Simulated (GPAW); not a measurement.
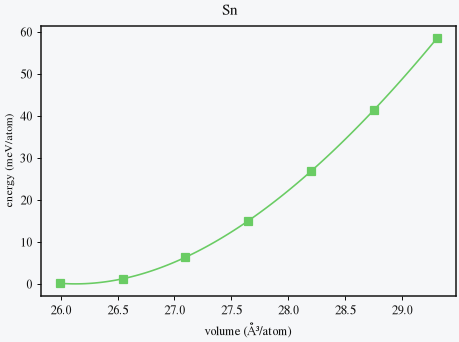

The picture above shows the energy against volume for Sn, space group I4_1/amd (No. 141).

Structure:
```
Sn
1.0
    -2.94014    2.94014    1.59930
     2.94014   -2.94014    1.59930
     2.94014    2.94014   -1.59930
Sn
2
Direct
  0.00000 0.00000 0.00000
  0.75000 0.25000 0.50000
```

Method: PAW DFT in plane waves, on a grid or in atomic orbitals, no spin polarisation; energies at scaled volumes of the given cell, shape and fractions fixed, counted from the fit's minimum, third-order Birch-Murnaghan fit (GPAW 26.7.0). Level: LDA.

k mesh 7×7×7; occupations Fermi–Dirac; smearing width 0.05 eV; potentials JTH PAW 2.0; wave cutoff 600 eV; program settings basis pw.

From this curve and the settings, what does the calculation give for the pressure at the same points?

The pressure falls from 0.24 GPa at volume 25.99 Å³/atom to −5.32 GPa at 29.31 Å³/atom, and changes sign near 26.10 Å³/atom.

```json
{"volume (Å³/atom)": "25.99", "pressure (GPa)": "0.24"}
{"volume (Å³/atom)": "26.54", "pressure (GPa)": "-0.98"}
{"volume (Å³/atom)": "27.10", "pressure (GPa)": "-2.06"}
{"volume (Å³/atom)": "27.65", "pressure (GPa)": "-3.03"}
{"volume (Å³/atom)": "28.20", "pressure (GPa)": "-3.89"}
{"volume (Å³/atom)": "28.76", "pressure (GPa)": "-4.65"}
{"volume (Å³/atom)": "29.31", "pressure (GPa)": "-5.32"}
```

Keep in mind: outside data set cut short; shape and atomic fractions are frozen while scaling, which makes layered, chain and framework solids too stiff.

Cost: the LDA equation of state behind this (2 atoms in its input) took 2.5 min of wall time on one thread of Intel Xeon Platinum 8488C (Sapphire Rapids). The host was shared with other jobs, which can slow a run.
